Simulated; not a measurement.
# TaSeS (P3m1): one cell, many starting occupations, part 2 of 4

Aim: start the open shells of TaSeS (P3m1) from different occupation matrices at one fixed cell, and see in which states the SCF ends. Cell and atoms stay fixed.

DFT PBE+U (U = 5 eV, J = 0.9 eV on Ta d), plane waves, PAW, no spin–orbit coupling unless a run says so. Earlier steps stand in the parts before.

### Step 3. Natural orbitals of the symmetric run, filled by rank

Contents of input.yaml:

```yaml
crystal:
  lattice:
    - [3.43332823, 0.0, 0.0]
    - [-1.71666411, 2.97334946, 0.0]
    - [0.0, 0.0, 6.39995085]
  atoms:
    - { symbol: S, position: [0.3333333333, 0.6666666667, 0.245495] }
    - { symbol: Se, position: [0.6666666667, 0.3333333333, 0.743908] }
    - { symbol: Ta, position: [0.0, 0.0, 0.010597], spin: 1.0 }
basis:
  ecutwfc: 420
  ecutrho_ratio: 4
kpoints:
  mp_grid: { grid: [6, 6, 3] }
hamiltonian:
  xc: pbe
  hubbard:
    sites:
      - { site: 2, l: d, u: 5.0, j: 0.9, starting_ns: [{ spin: up, occupation_matrix: s2up }, { spin: down, occupation_matrix: s2down }] }
    occupation_matrices:
      s2up:
        matrix:
          - [0.02, 0.0, 0.0, 0.0, 0.0]
          - [0.0, 0.02, 0.0, 0.0, 0.0]
          - [0.0, 0.0, 0.61757, -0.45891, 0.0]
          - [0.0, 0.0, -0.45891, 0.37243, 0.0]
          - [0.0, 0.0, 0.0, 0.0, 0.02]
      s2down:
        matrix:
          - [0.02, 0.0, 0.0, 0.0, 0.0]
          - [0.0, 0.02, 0.0, 0.0, 0.0]
          - [0.0, 0.0, 0.02, 0.0, 0.0]
          - [0.0, 0.0, 0.0, 0.02, 0.0]
          - [0.0, 0.0, 0.0, 0.0, 0.02]
    ns_hold: { iters: 10 }
scf:
  occupations: { method: gaussian, width: 0.05 }
  lower_state_search: "off"
  max_iter: 150
output:
  forces: true
  stress: true
  eigenvalues: true
  populations: true
  hubbard: { sites: [{ site: 2, l: d }] }
  write_density: true
  write_potential: true
  elf: true
  volumetric_format: npy
magnetization:
  spin_polarized: true
```

The typed matrices are held for 10 cycles.

On the command line:

```console
$ dft run input.yaml --threads 2 --pin off --max-ram 3072MiB --backend cpu --events-out ev --progress --plain --runs-dir out
```

Output:

```text
Warning: crystal.symmetry: narrowed to the stabiliser of the occupation matrices — unitary ops 6 → 2; lowered by the specified shell (site 2, l: d); largest admitted image defect 1.5e-9, smallest excluded 4.5e-1 — at a splitting's scale: the group the occupation matrices' own texture admits
Warning: RAYON_NUM_THREADS=2 ignored (pool sized by the plan → 2); use --threads N
S: projections on atomic orbitals take those of the free atom [Ne] 3s2 3p4, of charge +0.00 (hamiltonian.pseudopotentials.projection_atoms); the dataset's partial waves leave at most 1.6e-7 of an orbital's norm unspanned inside its sphere
Se: projections on atomic orbitals take those of the free atom [Ar] 3d10 4s2 4p4, of charge +0.00 (hamiltonian.pseudopotentials.projection_atoms); the dataset's partial waves leave at most 2.3e-6 of an orbital's norm unspanned inside its sphere
Ta: projections on atomic orbitals take those of the free atom [Kr 4d10 4f14] 5s2 5p6 5d3 6s2, of charge +0.00 (hamiltonian.pseudopotentials.projection_atoms); the dataset's partial waves leave at most 6.0e-5 of an orbital's norm unspanned inside its sphere
Engine: dft, aarch64-unknown-linux-gnu
Pseudopotentials: kind: paw
Pseudopotential: S, paw, valence charge 6, recommended cutoff 420 eV (normal), S.paw
Pseudopotential: Se, paw, valence charge 16, recommended cutoff 420 eV (normal), Se.paw
Pseudopotential: Ta, paw, valence charge 13, recommended cutoff 420 eV (normal), Ta.paw
Functional definition: PBE
  parameter kappa = 0.804
  parameter beta = 0.06672455060314922
  exchange = pbe_x(kappa = kappa, mu = beta*pi^2/3)
  correlation = pbe_c(beta = beta)
Crystal: 3 atoms, lattice volume = 65.334 Å³
Basis set: ecut = 420 eV, 1305 PW (Γ), exchange–correlation on 48×48×90 points (8 copies of the dense FFT grid, shifted against one another)
Bands: 22, of which v1, the nominal top of the filled ones, is band 18 counted from 1 (17 counted from 0)
Symmetry: 2 space group operations
k-points: 34 of 108 (time reversal used)
Non-local potential: S, projectors of the file, l = 0: 2, l = 1: 2, l = 2: 2
Non-local potential: Se, projectors of the file, l = 0: 2, l = 1: 2, l = 2: 3, l = 3: 1
Non-local potential: Ta, projectors of the file, l = 0: 3, l = 1: 2, l = 2: 2, l = 3: 1
PAW form: soft (Blöchl's): semilocal exchange-correlation on the pseudo side does not see the compensation charge
PAW one-centre angular grid: S, 110 points (default); XC on 64 Gauss nodes
PAW one-centre angular grid: Se, 590 points (default); XC on 64 Gauss nodes
PAW one-centre angular grid: Ta, 590 points (default); XC on 64 Gauss nodes
Initial density: superposition of atomic densities (chi_scale 0.1, normalization cell, long waves kept (reshape's long-wave potential 0.09 eV rms))
Starting moments: Σ|m| = 1 μB on 1 of 3 sites
Initial wavefunctions: pseudopotential atomic-orbital guess
Functional: x = pbe(κ = 0.804, μ = 0.2195149727645171), c = pbe(β = 0.06672455060314922)
SCF iter   1: F=—  HF=-16300.559887 eV  |F-HF|=—  |Δ(HF+E_count)|=         —  Δρ=3.39e-2 (↑3.39e-2 ↓3.02e-2)  dr2=3.69e0  dr2_m=2.08e-1  M=0.867 μB ∫|m|=0.914 μB  β_m=0.30  ethr=3.10e-3  ⟨swp⟩=6.0  Hψ=7419  notcnv=0
preconditioner: auto → Kerker (q_TF=auto, 2.459 Å⁻¹)  [metal: Δε(μ)=0.032 eV  Ē_g=8.979 eV  σ=0.050 eV  W_gap=0.34  n_scr=22 (ndim 8)  ℏωp=18.9 eV  f_vac=0.019  D(μ)=1.31/eV (n_scr^D=2)]
spin=Collinear: Kerker preconditioning applied to the charge; magnetization (m = ρ↑ − ρ↓) channel mixes plain (no charge-response kernel on spin).
SCF iter   2: F=—  HF=-16300.242282 eV  |F-HF|=—  |Δ(HF+E_count)|=   3.18e-1  Δρ=2.52e-2 (↑2.52e-2 ↓2.26e-2)  dr2=2.19e0  dr2_m=1.09e-1  M=0.877 μB ∫|m|=0.932 μB  β_m=0.30  ethr=3.10e-3  ⟨swp⟩=2.0  Hψ=2295  notcnv=0  defer=30
SCF iter   3: F=—  HF=-16299.763868 eV  |F-HF|=—  |Δ(HF+E_count)|=   4.78e-1  Δρ=1.14e-2 (↑1.09e-2 ↓1.14e-2)  dr2=1.68e-1  dr2_m=5.65e-2  M=0.886 μB ∫|m|=0.948 μB  β_m=0.30  ethr=3.10e-3  ⟨swp⟩=3.2  Hψ=2534  notcnv=0  defer=31
SCF iter   4: F=—  HF=-16299.758530 eV  |F-HF|=—  |Δ(HF+E_count)|=   5.34e-3  Δρ=7.88e-3 (↑7.75e-3 ↓7.88e-3)  dr2=6.36e-2  dr2_m=3.00e-2  M=0.888 μB ∫|m|=0.957 μB  β_m=1.00  ethr=4.79e-4  ⟨swp⟩=2.4  Hψ=3394  notcnv=0  defer=29
SCF iter   5: F=—  HF=-16299.785425 eV  |F-HF|=—  |Δ(HF+E_count)|=   2.69e-2  Δρ=2.24e-3 (↑2.24e-3 ↓2.10e-3)  dr2=1.26e-2  dr2_m=4.10e-4  M=0.892 μB ∫|m|=0.977 μB  β_m=1.00  ethr=1.82e-4  ⟨swp⟩=2.7  Hψ=2491  notcnv=0  defer=29
SCF iter   6: F=—  HF=-16299.785842 eV  |F-HF|=—  |Δ(HF+E_count)|=   4.18e-4  Δρ=9.58e-4 (↑9.52e-4 ↓9.58e-4)  dr2=2.95e-3  dr2_m=2.01e-5  M=0.896 μB ∫|m|=0.985 μB  β_m=1.00  ethr=3.61e-5  ⟨swp⟩=2.0  Hψ=2876  notcnv=0  defer=29
SCF iter   7: F=—  HF=-16299.785044 eV  |F-HF|=—  |Δ(HF+E_count)|=   7.98e-4  Δρ=6.74e-4 (↑6.74e-4 ↓6.50e-4)  dr2=1.09e-3  dr2_m=1.88e-6  M=0.896 μB ∫|m|=0.987 μB  β_m=1.00  ethr=8.43e-6  ⟨swp⟩=2.0  Hψ=2625  notcnv=0  defer=29
SCF iter   8: F=—  HF=-16299.785125 eV  |F-HF|=—  |Δ(HF+E_count)|=   8.10e-5  Δρ=4.32e-4 (↑4.32e-4 ↓4.11e-4)  dr2=4.59e-4  dr2_m=3.59e-7  M=0.896 μB ∫|m|=0.988 μB  β_m=0.30  ethr=3.12e-6  ⟨swp⟩=2.0  Hψ=2580  notcnv=0  defer=29
Mixer restart at iter 8: flushing history
spin-set hold released at iteration 8 (site moments contracting): the magnetisation degrees of freedom join the quasi-Newton model from the next iteration; the mixer history was flushed
SCF iter   9: F=—  HF=-16299.785276 eV  |F-HF|=—  |Δ(HF+E_count)|=   1.50e-4  Δρ=3.22e-4 (↑3.22e-4 ↓3.12e-4)  dr2=2.59e-4  dr2_m=1.74e-7  M=0.896 μB ∫|m|=0.988 μB  β_m=0.65  ethr=1.31e-6  ⟨swp⟩=1.0  Hψ=1467  notcnv=0  defer=29
[... 18 lines left out ...]
SCF iter  27: F=—  HF=-16301.459233 eV  |F-HF|=—  |Δ(HF+E_count)|=   1.91e-5  Δρ=7.19e-4 (↑7.19e-4 ↓1.68e-4)  dr2=4.99e-4  dr2_m=1.09e-4  M=1.000 μB ∫|m|=1.433 μB  β_m=0.92  ethr=3.20e-8  ⟨swp⟩=3.4  Hψ=4096  notcnv=0  defer=31
SCF iter  28: F=—  HF=-16301.459862 eV  |F-HF|=—  |Δ(HF+E_count)|=   6.29e-4  Δρ=2.47e-4 (↑2.47e-4 ↓7.85e-5)  dr2=8.95e-5  dr2_m=1.07e-5  M=1.000 μB ∫|m|=1.414 μB  β_m=0.96  ethr=3.20e-8  ⟨swp⟩=3.2  Hψ=3340  notcnv=0  defer=31
SCF iter  29: F=—  HF=-16301.459817 eV  |F-HF|=—  |Δ(HF+E_count)|=   4.48e-5  Δρ=2.41e-4 (↑2.41e-4 ↓1.25e-4)  dr2=2.30e-5  dr2_m=1.68e-5  M=1.000 μB ∫|m|=1.419 μB  β_m=0.98  ethr=3.20e-8  ⟨swp⟩=3.0  Hψ=3269  notcnv=0  defer=30
SCF iter  30: F=—  HF=-16301.459835 eV  |F-HF|=—  |Δ(HF+E_count)|=   1.71e-5  Δρ=2.67e-4 (↑2.67e-4 ↓2.70e-5)  dr2=3.84e-5  dr2_m=1.12e-5  M=0.999 μB ∫|m|=1.403 μB  β_m=0.75  ethr=3.20e-8  ⟨swp⟩=3.5  Hψ=3803  notcnv=0  defer=30
SCF iter  31: F=—  HF=-16301.460105 eV  |F-HF|=—  |Δ(HF+E_count)|=   2.70e-4  Δρ=1.47e-4 (↑1.47e-4 ↓6.73e-5)  dr2=1.00e-5  dr2_m=5.72e-6  M=1.000 μB ∫|m|=1.416 μB  β_m=1.00  ethr=3.20e-8  ⟨swp⟩=3.1  Hψ=3457  notcnv=0  defer=30
SCF iter  32: F=—  HF=-16301.460200 eV  |F-HF|=—  |Δ(HF+E_count)|=   9.50e-5  Δρ=8.11e-5 (↑8.11e-5 ↓4.73e-5)  dr2=2.32e-6  dr2_m=1.95e-6  M=1.000 μB ∫|m|=1.413 μB  β_m=0.99  ethr=2.86e-8  ⟨swp⟩=2.3  Hψ=2749  notcnv=0  defer=30
SCF iter  33: F=—  HF=-16301.460212 eV  |F-HF|=—  |Δ(HF+E_count)|=   1.17e-5  Δρ=9.62e-5 (↑9.62e-5 ↓1.89e-5)  dr2=4.83e-6  dr2_m=1.68e-6  M=1.000 μB ∫|m|=1.412 μB  β_m=0.99  ethr=6.62e-9  ⟨swp⟩=3.1  Hψ=3242  notcnv=0  defer=30
SCF iter  34: F=—  HF=-16301.460232 eV  |F-HF|=—  |Δ(HF+E_count)|=   1.98e-5  Δρ=2.04e-5 (↑2.04e-5 ↓4.54e-6)  dr2=3.69e-7  dr2_m=6.28e-8  M=1.000 μB ∫|m|=1.410 μB  β_m=0.93  ethr=6.62e-9  ⟨swp⟩=3.0  Hψ=3164  notcnv=0  defer=30
SCF iter  35: F=—  HF=-16301.460233 eV  |F-HF|=—  |Δ(HF+E_count)|=   1.61e-6  Δρ=1.17e-5 (↑1.17e-5 ↓2.15e-6)  dr2=1.18e-7  dr2_m=2.10e-8  M=1.000 μB ∫|m|=1.409 μB  β_m=0.96  ethr=1.05e-9  ⟨swp⟩=2.0  Hψ=2667  notcnv=0  defer=30
SCF iter  36: F=-16301.460234 eV  HF=-16301.460234 eV  |F-HF|=2.94e-9  |Δ(HF+E_count)|=   6.31e-7  Δρ=1.20e-6 (↑1.20e-6 ↓8.36e-7)  dr2=8.01e-9  dr2_m=1.87e-10  M=1.000 μB ∫|m|=1.409 μB  ethr=2.86e-10  ⟨swp⟩=12.6  Hψ=12088  notcnv=0
WARN: hamiltonian.hubbard: on 1 of 2 specified blocks the occupation matrix of this SCF's result fails the test of the specified filling. At site 2 ↑ (sites count from 0 in the list of atoms of the cell that this SCF solves) the least filled combination of the orbitals specified full has occupation 0.583, and the fullest combination of the orbitals specified empty has occupation 0.584; the filling counts as kept where the first is at least 0.75 and exceeds the second by more than 0.25. The state of this SCF's result may not hold the specified filling, though these bounds can also misjudge a state that does. This warning does not say which state is lower in energy, or whether the specified filling is a self-consistent state at all; see hamiltonian.hubbard.sites[].starting_ns, Limitations, and scf.initial_density.shell_occupations in the input reference
SCF 1 converged in 36 iterations: F = -16301.460234 eV  dr2 = 8.01e-9
  Residual-converged pass: ⟨swp⟩=1.0  Hψ=1768  notcnv=0  max |occ|·‖R‖ = 7.1e-9 eV (tolerance 1.0e-8 eV)  dr2=8.01e-9  dr2_m=1.87e-10  dr2_onsite=9.29e-10  max |Δocc| = 1.5e-12
SCF converged after 36 iterations
Magnetization: 0.9999 μB (17.9999 up, 17.0001 down)
Absolute magnetization: 1.4036 μB (∫|ρ↑−ρ↓|, with the PAW one-centre terms)
Spin contamination: 0.1202 ħ² per cell (⟨S²⟩ above its minimum at these occupations)
Per-site moments (μB) at R_I (Å): [(-0.046413821178444496, 1.0262271848932047), (-0.10314058157029202, 1.079016884620201), (0.6439663120858232, 1.0262271848932047)]
Free energy (F): -16301.460234 eV
Harris-Foulkes:  -16301.460234 eV  (|F-HF|=2.94e-9)
Internal energy: -16301.460175 eV  (E = F + TS)
E sigma→0 (E₀):  -16301.460204 eV
Entropy (-TS):   -0.000059 eV (-0.020 meV/atom)
Fermi energy:    10.638879 eV
--- Per-component energies (eV) ---
  E_band       = -562.311438
  E_kinetic    = 592.312062
  E_local      = -4012.804524  (includes V_loc(G=0)·N_el)
  E_nonlocal   = -553.688786
  E_hartree    = 1849.987524
  E_xc         = -420.658139
  E_vxc        = -390.761206  (∫ρ·V_xc dr)
  E_hubbard    = 4.191574  (on-site DFT+U / exact-exchange correction)
  E_vhub       = 0.778435  (the Hubbard potential's part of the band-sum identity)
  E_paw        = -10907.657215  (= ΣΔE_a)
  E_vpaw       = 101.876935  (= ΣTr[D̂ρ^β])
  E_aug_tail   = -0.000428  (compensation charges beyond the density's cutoff)
  E_ewald      = -2853.142243
  E_smearing   = -0.000059  (= −TS)
  E_closure    = 0.000000  (closes the sum)
  Σ components = -16301.460234   (vs F -16301.460234, Δ=0.00e0)
--- DFT+U+J on-site energies (Liechtenstein; fll double counting; per corrected site; eV) ---
  site 2 (l=d): U=5.0000  J=0.9000  Tr N=3.7096  E_int=27.574302  E_dc=23.382728  E_U=4.191574
--- Specified on-site occupations, and those of the state reported ---
  electrons in the specified blocks: 1.1500 specified, 3.7096 found
  site 2 (l=d) ↑: largest change of an orbital's occupation 0.5635; electrons 1.0500 specified, 2.4508 found; spectral distance 0.9869
  site 2 (l=d) ↓: largest change of an orbital's occupation 0.3810; electrons 0.1000 specified, 1.2588 found; spectral distance 0.5856
--- Forces (eV/Å), atoms counted from 1 ---
  atom   1  S     -0.00000000    -0.00001660    -0.07779211
  atom   2  Se     0.00000000     0.00003480    -0.02812005
  atom   3  Ta    -0.00000000    -0.00001916     0.10601615
  max |Σ_I F_I| component: 1.04e-4 eV/Å
--- Stress (GPa, compression-positive) ---
        6.189212       0.000000      -0.000000
        0.000000       6.189421      -0.000187
       -0.000000      -0.000186       1.101573
  P = ⅓ Tr σ = 4.4934 GPa (44.934 kbar)
--- Band table (eV; the first three rows and the last of 68) ---
  k-point 0 ↑: bands = ["-58.9140", "-37.2179", "-37.2179", "-37.2111", "-37.2111", "-37.2103", "-25.4410", "-25.4119", "-25.4119", "-4.3185", "-2.7553", "3.6642", "6.9555", "6.9556", "8.8466", "9.4795", "9.4797", "9.9208", "10.2336", "10.2336", "14.3097", "14.3097"]
  k-point 1 ↑: bands = ["-58.9140", "-37.2179", "-37.2179", "-37.2111", "-37.2111", "-37.2103", "-25.4410", "-25.4119", "-25.4119", "-4.1880", "-2.9856", "4.2578", "6.9702", "6.9703", "7.4462", "9.4713", "9.4715", "10.1600", "10.1600", "10.5628", "14.4954", "14.4954"]
  k-point 2 ↑: bands = ["-58.9116", "-37.2180", "-37.2176", "-37.2113", "-37.2108", "-37.2099", "-25.4670", "-25.4304", "-25.4247", "-3.9430", "-2.6680", "4.1444", "6.1743", "7.1198", "7.6036", "8.6676", "8.9678", "9.5102", "10.7640", "11.0016", "13.9085", "14.3167"]
  k-point 33 ↓: bands = ["-58.5185", "-37.2422", "-37.2407", "-37.2293", "-37.2289", "-37.2190", "-25.0764", "-24.9680", "-24.8016", "-2.6332", "-2.4339", "4.8444", "5.6292", "6.5363", "6.9243", "7.4417", "7.7277", "11.8035", "13.1325", "13.9115", "14.7421", "15.8084"]
Occupation matrices written to <dir>
--- Löwdin populations: 3 sites ---
  site symbol       q [e]    m [muB]
     0      S      6.3004    -0.0821
     1     Se     16.2208    -0.1650
     2     Ta     12.2916     1.2172
  spilling = 0.005346 (of n_electrons = 35.000000)
--- Occupation matrices: 1 shell (run DFT+U table (all-electron-ortho-atomic); ε = 2.33e-3) ---
  Ta2 d_5D: site group C3v (3m)
  Ta2 d_5D up     Tr n = 2.4508  λ = 0.392 0.392 0.500 0.583 0.584  [2× x2-y2 0.31 E(1.00) | z2 1.00 A1(1.00) | 2× yz 0.31 E(1.00)]
  Ta2 d_5D dn     Tr n = 1.2588  λ = 0.146 0.155 0.155 0.401 0.401  [z2 1.00 A1(1.00) | 2× x2-y2 0.33 E(1.00) | 2× yz 0.33 E(1.00)]
  specified occupation → Ta2 d_5D up: matrix, ‖Δ‖_F = 0.9869, Tr Δ = -1.4008, displaced = 1.0869, d_λ = 0.9869; orbital distance = 0.7071
  specified occupation → Ta2 d_5D dn: matrix, ‖Δ‖_F = 0.5856, Tr Δ = -1.1588, displaced = 0.5794, d_λ = 0.5856; orbital distance = 0.0000
  Tr n, λ and their labels are of the run-group-symmetrised matrices; stabiliser: 6 of 12 elements of G0×{1,Θ} (closed), max defect 9.0e-5 at τ = 4.9e-4
```

Run time: 40 s. Hardware: 2 threads of Arm Neoverse N1, shared host; peak memory 0.47 GiB.

End state: no gap, pressure 4.5 GPa, moments in spheres Se -0.10; Ta 0.64 μB, largest force component 0.11 eV/Å, 2 symmetry operations imposed. The program reports that the typed filling wasn't kept.

The shells' filling, with natural orbitals sorted by occupation:

| shell | channel | electrons | over 0.8 | 0.2 to 0.8 | under 0.2 |
| --- | --- | --- | --- | --- | --- |
| Ta 5d (atom 3) | up | 2.45 | 0 | 5 | 0 |
| Ta 5d (atom 3) | down | 1.26 | 0 | 2 | 3 |

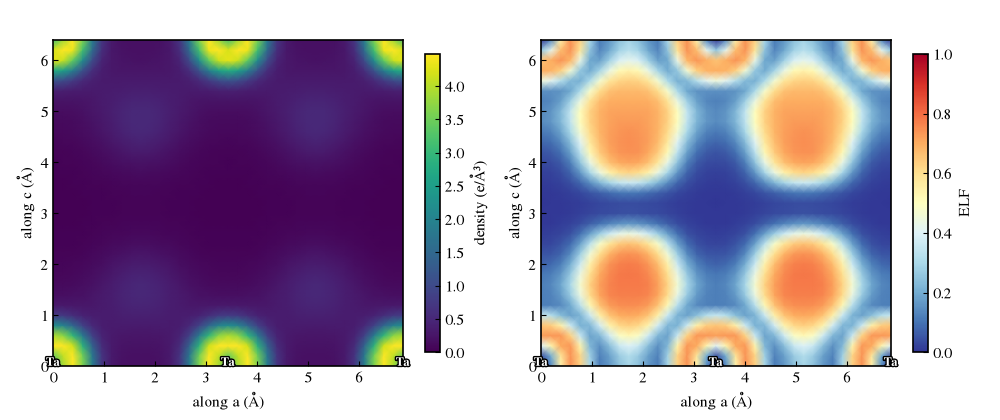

Density (left) and ELF (right) in a lattice plane of the grid's cell (edges 3.43 and 6.40 Å, at 0.000 of the third edge), which holds Ta. Only atoms in the plane are labelled. Both are smooth fields of the valence electrons: close to the nuclei they are not physical.

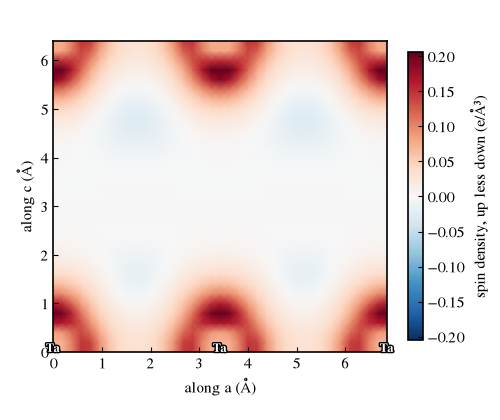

Spin density in a lattice plane of the grid's cell (edges 3.43 and 6.40 Å, at 0.000 of the third edge), which holds Ta.

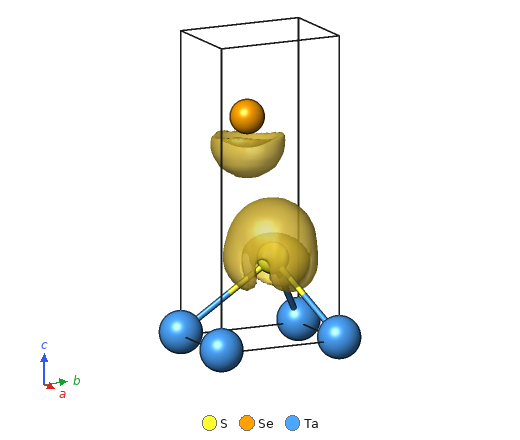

Surface of ELF = 0.82, drawn in one cell.

The highest ELF values outside the cores: 0.93 beside S, off the lines to its neighbours, 0.9 Å from S; 0.88 beside Se, off the lines to its neighbours, 1.0 Å from Se; 0.87 on the S–Ta line, 0.8 Å from S.

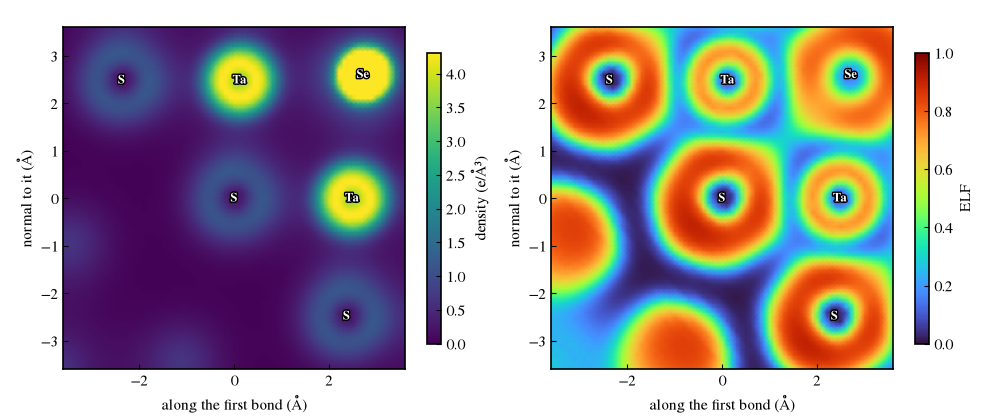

Density and ELF in the plane through atom 1 (S) and two of its nearest Ta neighbours; the density scale stops at 4.31 e/Å³.

[end of part 2 of 4]
